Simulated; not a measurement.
# An interface of Mo on Ti

Aim: for Ti, strain Mo to the base's plane, then build the interface, and read its line-up and energy.

The COD entry's cell or inner coordinates are ideal or old and differ from later refinements, so a difference from it is no clean test against experiment.

Program: an electronic-structure code. Level of theory: DFT PBEsol, scalar-relativistic, plane waves, PAW. These are calculated values, not measurements.

4 further runs of the same task are left out: 2 that didn't finish, 2 set aside as unsound or not needed.

## (1) The starting structure

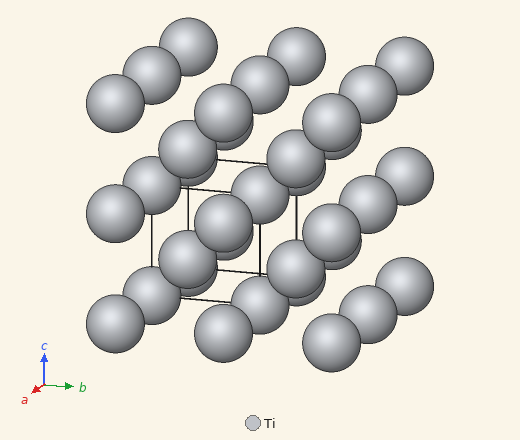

Start, viewed slightly off an axis; titanium light grey. 2×2×2 cells are drawn. Atoms on the faces are drawn again on the opposite ones. The cell drawn here is the conventional one.

As a file:

```cif
data_structure
_symmetry_space_group_name_H-M 'Im-3m'
_symmetry_Int_Tables_number 229
_cell_length_a 3.2102
_cell_length_b 3.2102
_cell_length_c 3.2102
_cell_angle_alpha 90.000
_cell_angle_beta 90.000
_cell_angle_gamma 90.000
_cell_volume 33.08
loop_
_atom_site_label
_atom_site_type_symbol
_atom_site_symmetry_multiplicity
_atom_site_Wyckoff_symbol
_atom_site_fract_x
_atom_site_fract_y
_atom_site_fract_z
_atom_site_occupancy
Ti1 Ti 2 a 0.00000 0.00000 0.00000 1
```

It is the result of an earlier relaxation at this level (volume 16.54 Å³/atom; gap on the mesh: none (metal)).

## (2) The film's bulk: Mo

Relaxed beforehand at this level: -4897.4687 eV/atom, gap on the mesh none (metal).

Space group Im-3m (No. 229). a = 3.129 Å, b = 3.129 Å, c = 3.129 Å, α = 90.00°, β = 90.00°, γ = 90.00°
| atom | site | symmetry | x | y | z |
| --- | --- | --- | --- | --- | --- |
| Mo | 2a | m-3m | 0.0000 | 0.0000 | 0.0000 |

## (3) Bulk reference on the slab's mesh

input.yaml reads:

```yaml
crystal:
  lattice:
    - [3.2102321259, 0.0, 0.0]
    - [0.0, 3.2102321259, 0.0]
    - [1.605116063, -1.605116063, 1.605116063]
  atoms:
    - { symbol: Ti, position: [0.0, 0.0, 0.0] }
basis:
  ecutwfc: 420
kpoints:
  mp_grid: { grid: [11, 11, 21] }
hamiltonian:
  xc: pbesol
scf:
  occupations: { method: gaussian, width: 0.1 }
output:
  forces: true
  stress: true
  eigenvalues: true
```

On the command line:

```sh
$ dft run input.yaml --threads 2 --pin off --max-ram 5120MiB --backend cpu --events-out ev --progress --plain --runs-dir out
```

The log of the run, cut to the lines that bear on the results:

```text
[...]
SCF converged after 6 iterations
Free energy (F): -2473.797586 eV
[...]
E sigma→0 (E₀):  -2473.792259 eV
Entropy (-TS):   -0.010655 eV (-10.655 meV/atom)
Fermi energy:    13.768144 eV
[...]
--- Forces (eV/Å), atoms counted from 1 ---
  atom   1  Ti     0.00000000     0.00000000     0.00000000
[...]
--- Stress (GPa, compression-positive) ---
       -0.015555       0.004005      -0.015910
        0.004005      -0.015555       0.015910
       -0.015910       0.015910      -0.049982
  P = ⅓ Tr σ = -0.0270 GPa (-0.270 kbar)
--- Band table (eV; the first three rows and the last of 696) ---
  k-point 0: bands = ["-42.3874", "-18.2930", "-18.2930", "-18.2916", "7.7418", "14.8011", "14.8015", "14.8023", "16.6897", "16.6899"]
[...]
```

Run time: 2.1 s. Hardware: 2 threads of Intel Xeon 6975P-C (Granite Rapids), shared host; peak memory 0.44 GiB.

Bulk reference and slab share their plane, in-plane mesh and smearing. Its energy with the smearing taken to zero: -2473.7923 eV/atom.

## (4) Mo strained to the base's plane

The (100) plane of Mo is fitted to the (100) plane of Ti, a strain of +2.6 % along x and +2.6 % along y; the third vector and the atoms relax.

input.yaml reads:

```yaml
crystal:
  lattice:
    - [3.2102321259, 0.0, 0.0]
    - [0.0, 3.2102321259, 0.0]
    - [1.605116063, -1.605116063, 1.5174423951]
  atoms:
    - { symbol: Mo, position: [0.0, 0.0, 0.0] }
basis:
  ecutwfc: 420
kpoints:
  mp_grid: { grid: [11, 11, 22] }
hamiltonian:
  xc: pbesol
scf:
  occupations: { method: gaussian, width: 0.1 }
output:
  forces: true
  stress: true
  eigenvalues: true
relax:
  adjacent_minimum: "off"
  f_tol: 0.01
  max_steps: 50
  cell: { fix: [a, b, gamma], stress_tol: 0.1 }
```

On the command line:

```sh
$ dft run input.yaml --threads 2 --pin off --max-ram 5120MiB --backend cpu --events-out ev --progress --plain --runs-dir out
```

The log of the run:

```text
Warning: RAYON_NUM_THREADS=2 ignored (pool sized by the plan → 2); use --threads N
Engine: dft, x86_64-unknown-linux-gnu
Pseudopotentials: kind: paw
Pseudopotential: Mo, paw, valence charge 14, recommended cutoff 420 eV (normal), Mo.paw
Functional definition: PBEsol
  exchange = pbesol_x
  correlation = pbesol_c
Crystal: 1 atoms, lattice volume = 15.638 Å³
Basis set: ecut = 420 eV, 313 PW (Γ), exchange–correlation on 48×48×40 points (8 copies of the dense FFT grid, shifted against one another)
Bands: 11, of which v1, the nominal top of the filled ones, is band 7 counted from 1 (6 counted from 0)
Symmetry: 16 space group operations
Space group: I4/mmm (ITA 139), of the structure as read, at distance tolerance 2.5e-5 Å
k-points: 252 of 2662
Non-local potential: Mo, projectors of the file, l = 0: 3, l = 1: 2, l = 2: 2, l = 3: 1
PAW form: soft (Blöchl's): semilocal exchange-correlation on the pseudo side does not see the compensation charge
PAW frozen core: Mo, regenerated for the run's functional, and the local potential with it (the file was generated under x = pbe(κ = 0.804, μ = 0.2195149727645171), c = pbe(β = 0.06672455060314922))
PAW one-centre angular grid: Mo, 590 points (default); XC on 64 Gauss nodes
Initial density: superposition of atomic densities (neutral atoms: chi_scale 0, normalization atom), corrected by the library's trained network
Initial wavefunctions: pseudopotential atomic-orbital guess
Functional: x = pbesol(κ = 0.804, μ = 0.12345679012345678), c = pbesol(β = 0.046)
SCF iter   1: F=—  HF=-4897.434106 eV  |F-HF|=—  |Δ(HF+E_count)|=         —  Δρ=6.18e-3  dr2=4.36e-3  ethr=1.77e-3  ⟨swp⟩=5.0  Hψ=16148  notcnv=0
preconditioner: auto → none  [metal: Δε(μ)=0.017 eV  Ē_g=8.332 eV  σ=0.100 eV  W_gap=0.10  n_scr=0 (ndim 8)  ℏωp=23.0 eV  f_vac=0.000  D(μ)=0.69/eV (n_scr^D=4)]
SCF iter   2: F=—  HF=-4897.432594 eV  |F-HF|=—  |Δ(HF+E_count)|=   1.51e-3  Δρ=2.20e-3  dr2=2.04e-4  ethr=3.12e-5  ⟨swp⟩=2.3  Hψ=6075  notcnv=0
SCF iter   3: F=—  HF=-4897.432576 eV  |F-HF|=—  |Δ(HF+E_count)|=   1.78e-5  Δρ=9.40e-4  dr2=3.43e-5  ethr=1.46e-6  ⟨swp⟩=1.7  Hψ=3537  notcnv=0
SCF iter   4: F=—  HF=-4897.432578 eV  |F-HF|=—  |Δ(HF+E_count)|=   1.44e-6  Δρ=5.32e-5  dr2=1.32e-7  ethr=2.45e-7  ⟨swp⟩=1.8  Hψ=3932  notcnv=0
iter 5 did not close the SCF: its close was put off for the readings that it lacked (scf_convergence_deferred on its scf_iter line)
SCF iter   5: F=-4897.432578 eV  HF=-4897.432578 eV  |F-HF|=4.26e-9  |Δ(HF+E_count)|=   8.89e-8  Δρ=1.23e-5  dr2=6.73e-9  ethr=9.44e-10  ⟨swp⟩=1.7  Hψ=3290  notcnv=0
SCF iter   6: F=-4897.432578 eV  HF=-4897.432578 eV  |F-HF|=8.19e-12  |Δ(HF+E_count)|=   4.64e-9  Δρ=7.14e-7  dr2=2.22e-11  ethr=4.81e-11  ⟨swp⟩=2.0  Hψ=8770  notcnv=0
SCF 1 converged in 6 iterations: F = -4897.432578 eV  dr2 = 2.22e-11
relax step   1: F+E_penalty+E_count = -4897.43257770 eV  Δ(F+E_penalty+E_count) = +0.000e0 eV  max|allowed force component| = 0.000e0 eV/Å  Δτ_max = 0.0000 Å  P = -4.933 GPa  Ω = 15.638 Å³  fix = [a, b, gamma]  reactions: a -10.813, b -10.813 GPa  (6 SCF iters, dr2 threshold 1.00e-7 eV, accepted)
Crystal: 1 atoms, lattice volume = 16.309 Å³
Basis set: ecut = 420 eV, 321 PW (Γ), exchange–correlation on 48×48×40 points (8 copies of the dense FFT grid, shifted against one another)
Initial density: handed on by an earlier stage of this run
Initial wavefunctions: those handed on with the density
iter 1 solved again at ethr=9.69e-6 eV; its pass at ethr=3.10e-3 eV (dr2=1.36e-3 eV) is discarded
SCF iter   1: F=—  HF=-4897.419412 eV  |F-HF|=—  |Δ(HF+E_count)|=         —  Δρ=5.18e-3  dr2=1.32e-3  ethr=9.69e-6  ⟨swp⟩=2.3  Hψ=22296  notcnv=0
preconditioner: auto → none  [metal: Δε(μ)=0.009 eV  Ē_g=7.979 eV  σ=0.100 eV  W_gap=0.05  n_scr=0 (ndim 8)  ℏωp=22.5 eV  f_vac=0.000  D(μ)=0.73/eV (n_scr^D=12)]
SCF iter   2: F=—  HF=-4897.419477 eV  |F-HF|=—  |Δ(HF+E_count)|=   6.54e-5  Δρ=2.50e-3  dr2=3.06e-4  ethr=9.42e-6  ⟨swp⟩=1.0  Hψ=2772  notcnv=0
SCF iter   3: F=—  HF=-4897.419513 eV  |F-HF|=—  |Δ(HF+E_count)|=   3.64e-5  Δρ=1.20e-4  dr2=1.70e-6  ethr=2.18e-6  ⟨swp⟩=1.0  Hψ=2772  notcnv=0
SCF iter   4: F=—  HF=-4897.419513 eV  |F-HF|=—  |Δ(HF+E_count)|=   8.04e-7  Δρ=3.44e-5  dr2=8.60e-8  ethr=7.14e-10  ⟨swp⟩=5.9  Hψ=13910  notcnv=0
SCF iter   5: F=-4897.419513 eV  HF=-4897.419513 eV  |F-HF|=8.99e-10  |Δ(HF+E_count)|=   7.87e-9  Δρ=8.53e-6  dr2=2.94e-9  ethr=6.14e-10  ⟨swp⟩=2.7  Hψ=9831  notcnv=0
SCF 2 converged in 5 iterations: F = -4897.419513 eV  dr2 = 2.94e-9
relax step   2: F+E_penalty+E_count = -4897.41951264 eV  Δ(F+E_penalty+E_count) = +1.307e-2 eV  max|allowed force component| = 0.000e0 eV/Å  Δτ_max = 0.0000 Å  P = -15.088 GPa  Ω = 16.309 Å³  energy of the carried Pulay correction = -1.095e-4 eV  fix = [a, b, gamma]  (5 SCF iters, dr2 threshold 1.00e-7 eV, rejected (line search))
Crystal: 1 atoms, lattice volume = 15.876 Å³
iter 1 solved again at ethr=3.80e-6 eV; its pass at ethr=3.10e-3 eV (dr2=5.32e-4 eV) is discarded
SCF iter   1: F=—  HF=-4897.437297 eV  |F-HF|=—  |Δ(HF+E_count)|=         —  Δρ=3.21e-3  dr2=4.95e-4  ethr=3.80e-6  ⟨swp⟩=2.1  Hψ=21575  notcnv=0
preconditioner: auto → none  [metal: Δε(μ)=0.029 eV  Ē_g=8.200 eV  σ=0.100 eV  W_gap=0.16  n_scr=0 (ndim 8)  ℏωp=22.8 eV  f_vac=0.000  D(μ)=0.66/eV (n_scr^D=0)]
SCF iter   2: F=—  HF=-4897.437324 eV  |F-HF|=—  |Δ(HF+E_count)|=   2.66e-5  Δρ=1.56e-3  dr2=1.13e-4  ethr=3.54e-6  ⟨swp⟩=1.0  Hψ=2772  notcnv=0
SCF iter   3: F=—  HF=-4897.437340 eV  |F-HF|=—  |Δ(HF+E_count)|=   1.64e-5  Δρ=1.46e-4  dr2=3.13e-6  ethr=8.08e-7  ⟨swp⟩=1.0  Hψ=2772  notcnv=0
SCF iter   4: F=—  HF=-4897.437338 eV  |F-HF|=—  |Δ(HF+E_count)|=   2.24e-6  Δρ=2.95e-5  dr2=3.29e-8  ethr=2.24e-8  ⟨swp⟩=2.0  Hψ=4142  notcnv=0
SCF iter   5: F=—  HF=-4897.437338 eV  |F-HF|=—  |Δ(HF+E_count)|=   1.50e-7  Δρ=4.49e-6  dr2=8.99e-10  ethr=2.35e-10  ⟨swp⟩=1.8  Hψ=3729  notcnv=0
SCF iter   6: F=-4897.437338 eV  HF=-4897.437338 eV  |F-HF|=7.28e-12  |Δ(HF+E_count)|=  2.89e-10  Δρ=6.55e-7  dr2=2.14e-11  ethr=1.00e-12  ⟨swp⟩=4.6  Hψ=9186  notcnv=0
SCF 3 converged in 6 iterations: F = -4897.437338 eV  dr2 = 2.14e-11
relax step   3: F+E_penalty+E_count = -4897.43733828 eV  Δ(F+E_penalty+E_count) = -4.761e-3 eV  max|allowed force component| = 0.000e0 eV/Å  Δτ_max = 0.0000 Å  P = -8.805 GPa  Ω = 15.876 Å³  energy of the carried Pulay correction = -3.931e-5 eV  fix = [a, b, gamma]  reactions: a -13.042, b -13.042 GPa  (6 SCF iters, accepted)
Crystal: 1 atoms, lattice volume = 15.865 Å³
iter 1 solved again at ethr=4.40e-9 eV; its pass at ethr=3.10e-3 eV (dr2=6.16e-7 eV) is discarded
SCF iter   1: F=—  HF=-4897.437352 eV  |F-HF|=—  |Δ(HF+E_count)|=         —  Δρ=8.85e-5  dr2=3.57e-7  ethr=4.40e-9  ⟨swp⟩=3.3  Hψ=20583  notcnv=0
preconditioner: auto → none  [metal: Δε(μ)=0.033 eV  Ē_g=8.204 eV  σ=0.100 eV  W_gap=0.19  n_scr=0 (ndim 8)  ℏωp=22.8 eV  f_vac=0.000  D(μ)=0.67/eV (n_scr^D=0)]
SCF iter   2: F=-4897.437351 eV  HF=-4897.437351 eV  |F-HF|=7.56e-9  |Δ(HF+E_count)|=   5.72e-8  Δρ=4.26e-5  dr2=8.25e-8  ethr=7.14e-10  ⟨swp⟩=3.1  Hψ=9853  notcnv=0
SCF 4 converged in 2 iterations: F = -4897.437351 eV  dr2 = 8.25e-8
relax step   4: F+E_penalty+E_count = -4897.43735147 eV  Δ(F+E_penalty+E_count) = -1.319e-5 eV  max|allowed force component| = 0.000e0 eV/Å  Δτ_max = 0.0000 Å  P = -8.632 GPa  Ω = 15.865 Å³  energy of the carried Pulay correction = -3.751e-5 eV  fix = [a, b, gamma]  reactions: a -12.947, b -12.947 GPa  (2 SCF iters, dr2 threshold 1.00e-7 eV, accepted)
Initial wavefunctions: pseudopotential atomic-orbital guess (no wavefunctions were taken with the density)
iter 1 solved again at ethr=3.38e-8 eV; its pass at ethr=3.10e-3 eV (dr2=4.73e-6 eV) is discarded
SCF iter   1: F=—  HF=-4897.437387 eV  |F-HF|=—  |Δ(HF+E_count)|=         —  Δρ=1.27e-4  dr2=1.56e-7  ethr=3.38e-8  ⟨swp⟩=3.2  Hψ=24239  notcnv=0
SCF iter   2: F=—  HF=-4897.437387 eV  |F-HF|=—  |Δ(HF+E_count)|=   5.75e-7  Δρ=6.33e-5  dr2=3.76e-8  ethr=1.11e-9  ⟨swp⟩=1.0  Hψ=2795  notcnv=0
SCF iter   3: F=—  HF=-4897.437387 eV  |F-HF|=—  |Δ(HF+E_count)|=   1.79e-7  Δρ=1.61e-6  dr2=2.75e-10  ethr=2.68e-10  ⟨swp⟩=1.0  Hψ=2772  notcnv=0
SCF iter   4: F=-4897.437387 eV  HF=-4897.437387 eV  |F-HF|=9.09e-13  |Δ(HF+E_count)|=  4.73e-11  Δρ=4.17e-7  dr2=6.87e-12  ethr=1.00e-12  ⟨swp⟩=4.9  Hψ=9740  notcnv=0
SCF 5 converged in 4 iterations: F = -4897.437387 eV  dr2 = 6.87e-12
relax step   5: F+E_penalty+E_count = -4897.43738743 eV  Δ(F+E_penalty+E_count) = -3.596e-5 eV  max|allowed force component| = 0.000e0 eV/Å  Δτ_max = 0.0000 Å  P = -8.634 GPa  Ω = 15.865 Å³  fix = [a, b, gamma]  reactions: a -12.949, b -12.949 GPa  stress off target by 4.40e-3 GPa on what of the cell is left free  SCF on the basis re-selected at this cell (its energy is not comparable with the rows above)  (4 SCF iters)
basis re-selected at this cell: Δ(F+E_penalty+E_count) = -3.596e-5 eV, ΔP = -0.002 GPa vs the last step (what re-selecting the basis moved, of the pressure what is left beyond the Pulay correction that the steps carried, after the strain that the cell walked since its last selection, with what the two solves' SCF thresholds leave and, on support functions, any second-order correction that the steps lacked; it is no measure of the basis error at this ecutwfc). This SCF's stress stands 4.40e-3 GPa from its target on what of the cell is left free (relax.cell.stress_tol is 1.00e-1 GPa) and its largest allowed force component is 0.00e0 eV/Å (relax.f_tol is 1.00e-2 eV/Å): within both
SCF converged after 4 iterations
Free energy (F): -4897.437387 eV
Harris-Foulkes:  -4897.437387 eV  (|F-HF|=9.09e-13)
Internal energy: -4897.434057 eV  (E = F + TS)
E sigma→0 (E₀):  -4897.435722 eV
Entropy (-TS):   -0.003330 eV (-3.330 meV/atom)
Fermi energy:    20.580685 eV
--- Per-component energies (eV) ---
  E_band       = -61.165405
  E_kinetic    = 440.046859
  E_local      = -795.672817  (includes V_loc(G=0)·N_el)
  E_nonlocal   = 144.325718
  E_hartree    = 261.615489
  E_xc         = -182.166097
  E_vxc        = -228.153199  (∫ρ·V_xc dr)
  E_paw        = -3143.665933  (= ΣΔE_a)
  E_vpaw       = -144.942921  (= ΣTr[D̂ρ^β])
  E_aug_tail   = 0.000039  (compensation charges beyond the density's cutoff)
  E_ewald      = -1622.126616
  E_core_change = 0.209299  (= ΣΔE_core)
  E_smearing   = -0.003330  (= −TS)
  E_closure    = 0.000000  (closes the sum)
  Σ components = -4897.437387   (vs F -4897.437387, Δ=0.00e0)
--- Forces (eV/Å), atoms counted from 1 ---
  atom   1  Mo    -0.00000000     0.00000000     0.00000000
  max |Σ_I F_I| component: 1.23e-32 eV/Å
--- Stress (GPa, compression-positive) ---
      -12.948557      -0.000000       0.000000
       -0.000000     -12.948557      -0.000000
        0.000000      -0.000000      -0.004397
  P = ⅓ Tr σ = -8.6338 GPa (-86.338 kbar)
--- Band table (eV; the first three rows and the last of 252) ---
  k-point 0: bands = ["-40.5904", "-13.9094", "-13.9094", "-13.8897", "13.3872", "18.9631", "19.4471", "19.4471", "21.8943", "22.5165", "35.0132"]
  k-point 1: bands = ["-40.5799", "-13.9349", "-13.9275", "-13.9275", "13.5787", "19.0484", "19.4087", "19.4087", "22.0116", "22.2731", "35.3534"]
  k-point 2: bands = ["-40.5496", "-14.0591", "-13.9806", "-13.9806", "14.1247", "19.3017", "19.3265", "19.3265", "21.6105", "22.3524", "36.3054"]
  k-point 251: bands = ["-40.3431", "-15.2525", "-14.2976", "-13.9136", "15.4599", "17.7082", "21.1917", "21.7058", "23.4334", "25.1923", "31.6872"]
--- Relaxed structure (4 steps of the walk, 3 accepted, 1 SCFs on fresh bases) ---
  F+E_penalty+E_count = -4897.43738743 eV   max|allowed force component| = 0.000e0 eV/Å   (the final SCF, on the basis selected at the relaxed cell)
  cell:  # Å, volume = 15.8646 Å³
    - [3.2102321259, 4.35671421275524e-22, -5.2888864736371757e-11]
    - [4.356688468373025e-22, 3.2102321259, 5.288886587546346e-11]
    - [1.605116062975362, -1.605116062975362, 1.5394130798680394]
  atoms:
    - { symbol: Mo, position: [0.0, 0.0, 0.0] }
```

It took 4.4 s on 2 threads of Intel Xeon 6975P-C (Granite Rapids), shared host; peak memory 0.38 GiB.

Step by step:

```
step  E - E(step 1) (eV/cell)  largest force component (eV/Å)  pressure (GPa)  volume (Å³)
   1                   0.0000                          0.0000           -4.93        15.64
   2                   0.0131                          0.0000          -15.09        16.31
   3                  -0.0048                          0.0000           -8.80        15.88
   4                  -0.0048                          0.0000           -8.63        15.86
   5                  -0.0048                          0.0000           -8.63        15.86
```

Step 1 is the start. Step 5 repeats the geometry before it on a plane-wave basis chosen anew for that cell, so its energy need not be comparable with the rows above. Step 2 was tried and not accepted.

Lengths and angles in the start's conventional setting:

|  | before | after | change |
| --- | --- | --- | --- |
| a (Å) | 3.210 | 3.210 | 0.0 % |
| b (Å) | 3.210 | 3.210 | 0.0 % |
| c (Å) | 3.035 | 3.079 | +1.4 % |
| volume (Å³/atom) | 15.64 | 15.86 | +1.4 % |
| shortest distance (Å) | 2.730 | 2.743 | +0.4 % |
| space group (0.01 Å) | I4/mmm | I4/mmm | same |

Forces and stress were held to the start's 16 operations: a distortion of lower symmetry was not tested.

## (5) A run with other settings

Changes to input.yaml since step 4:

```diff
@@ -15,6 +15,7 @@
   occupations: { method: gaussian, width: 0.1 }
+  max_iter: 60
 output:
   forces: true
+  eigenvalues: true
   stress: true
-  eigenvalues: true
 relax:
@@ -24 +25,2 @@
   cell: { fix: [a, b, gamma], stress_tol: 0.1 }
+total_charge: -4
```

On the command line:

```sh
$ dft run input.yaml --threads 2 --pin off --max-ram 5120MiB --backend cpu --events-out ev --progress --plain --runs-dir out
```

The log of the run, cut to the lines that bear on the results:

```text
Warning: RAYON_NUM_THREADS=2 ignored (pool sized by the plan → 2); use --threads N
[...]
[... 3 set-up lines as earlier in the session ...]
[...]
Crystal: 1 atoms, lattice volume = 15.638 Å³
Basis set: ecut = 420 eV, 313 PW (Γ), exchange–correlation on 48×48×40 points (8 copies of the dense FFT grid, shifted against one another)
Bands: 13, of which v1, the nominal top of the filled ones, is band 9 counted from 1 (8 counted from 0)
[... 2 set-up lines as earlier in the session ...]
k-points: 252 of 2662
[...]
SCF iter   1: F=—  HF=-4828.464861 eV  |F-HF|=—  |Δ(HF+E_count)|=         —  Δρ=6.34e-1  dr2=6.00e1  ethr=1.77e-3  ⟨swp⟩=5.0  Hψ=15675  notcnv=0
[...]
Fermi energy:    34.965063 eV
[...]
--- Forces (eV/Å), atoms counted from 1 ---
  atom   1  Mo    -0.00000000    -0.00000000     0.00000000
[...]
--- Stress (GPa, compression-positive) ---
     -161.775188       0.000000       0.000000
        0.000000    -161.775188      -0.000000
        0.000000      -0.000000      -0.006578
  P = ⅓ Tr σ = -107.8523 GPa (-1078.523 kbar)
--- Band table (eV; the first three rows and the last of 252) ---
  k-point 0: bands = ["-30.7500", "-2.6644", "-2.6644", "-1.2243", "18.8384", "23.4206", "26.3518", "31.3348", "31.3348", "34.5876", "40.8877", "40.8877", "49.2565"]
[...]
--- Relaxed structure (8 steps of the walk, 8 accepted, 1 SCFs on fresh bases) ---
  F+E_penalty+E_count = -4768.97913385 eV   max|allowed force component| = 0.000e0 eV/Å   (the final SCF, on the basis selected at the relaxed cell)
  cell:  # Å, volume = 11.6777 Å³
    - [3.2102321259, 4.356707034324899e-22, -5.288882116495302e-11]
    - [4.356677819744197e-22, 3.2102321259, 5.2888801240739205e-11]
    - [1.6051160629686687, -1.6051160629686687, 1.133146191456317]
  atoms:
    - { symbol: Mo, position: [0.0, 0.0, 0.0] }
```

Run time: 10 s. Hardware: 2 threads of Intel Xeon 6975P-C (Granite Rapids), shared host; peak memory 0.38 GiB.

## (6) Checking the result

The run converged and reported no error. It gives a pressure of -108 GPa, far from the sound run.

Look at the input: total_charge is -4. With this charge the calculation describes a differently charged system.

The way back: delete total_charge (the default then holds).

```csv
run,ending,energy change,pressure (GPa),gap (eV),force (eV/Å),cycles,time
step 4,converged,-,-8.6,0.00,0.00,-,4.4 s
altered,converged,not comparable,-107.9,0.00,0.00,-,10 s
```

Total energies don't compare across a change of charge; the pressure goes from -8.6 to -107.9 GPa and the final volume goes from 15.86 to 11.68 Å³. A charged periodic cell is neutralised by a uniform background, so its energy and pressure also depend on the cell's size. Cost: 10 s against 4.4 s.

The pressure that remains comes from the held plane.

## (7) Single point of the strained film

input.yaml reads:

```yaml
crystal:
  lattice:
    - [3.2102321259, 0.0, -1.0e-10]
    - [0.0, 3.2102321259, 1.0e-10]
    - [1.605116063, -1.605116063, 1.5394130799]
  atoms:
    - { symbol: Mo, position: [0.0, 0.0, 0.0] }
basis:
  ecutwfc: 420
kpoints:
  mp_grid: { grid: [11, 11, 22] }
hamiltonian:
  xc: pbesol
scf:
  occupations: { method: gaussian, width: 0.1 }
output:
  forces: true
  stress: true
  eigenvalues: true
```

On the command line:

```sh
$ dft run input.yaml --threads 2 --pin off --max-ram 5120MiB --backend cpu --events-out ev --progress --plain --runs-dir out
```

The log of the run, cut to the lines that bear on the results:

```text
Warning: RAYON_NUM_THREADS=2 ignored (pool sized by the plan → 2); use --threads N
[...]
[... 3 set-up lines as earlier in the session ...]
[...]
Crystal: 1 atoms, lattice volume = 15.865 Å³
Basis set: ecut = 420 eV, 321 PW (Γ), exchange–correlation on 48×48×40 points (8 copies of the dense FFT grid, shifted against one another)
Bands: 11, of which v1, the nominal top of the filled ones, is band 7 counted from 1 (6 counted from 0)
[... 2 set-up lines as earlier in the session ...]
k-points: 252 of 2662
[...]
SCF iter   1: F=—  HF=-4897.439017 eV  |F-HF|=—  |Δ(HF+E_count)|=         —  Δρ=6.16e-3  dr2=4.70e-3  ethr=1.77e-3  ⟨swp⟩=5.0  Hψ=16108  notcnv=0
[...]
SCF iter   6: F=-4897.437387 eV  HF=-4897.437387 eV  |F-HF|=1.00e-11  |Δ(HF+E_count)|=   4.12e-9  Δρ=9.29e-7  dr2=3.04e-11  ethr=3.37e-11  ⟨swp⟩=2.3  Hψ=8816  notcnv=0
[...]
SCF converged after 6 iterations
Free energy (F): -4897.437387 eV
[...]
E sigma→0 (E₀):  -4897.435722 eV
Entropy (-TS):   -0.003330 eV (-3.330 meV/atom)
Fermi energy:    20.580686 eV
[...]
--- Forces (eV/Å), atoms counted from 1 ---
  atom   1  Mo     0.00000000     0.00000000     0.00000000
[...]
--- Stress (GPa, compression-positive) ---
      -12.948565      -0.000000       0.000000
       -0.000000     -12.948565      -0.000000
        0.000000      -0.000000      -0.004415
  P = ⅓ Tr σ = -8.6338 GPa (-86.338 kbar)
--- Band table (eV; the first three rows and the last of 252) ---
  k-point 0: bands = ["-40.5904", "-13.9094", "-13.9094", "-13.8897", "13.3872", "18.9631", "19.4471", "19.4471", "21.8943", "22.5165", "35.0132"]
[...]
```

Run time: 0.83 s. Hardware: 2 threads of Intel Xeon 6975P-C (Granite Rapids), shared host; peak memory 0.35 GiB.

(Part 1 of 2 ends here.)
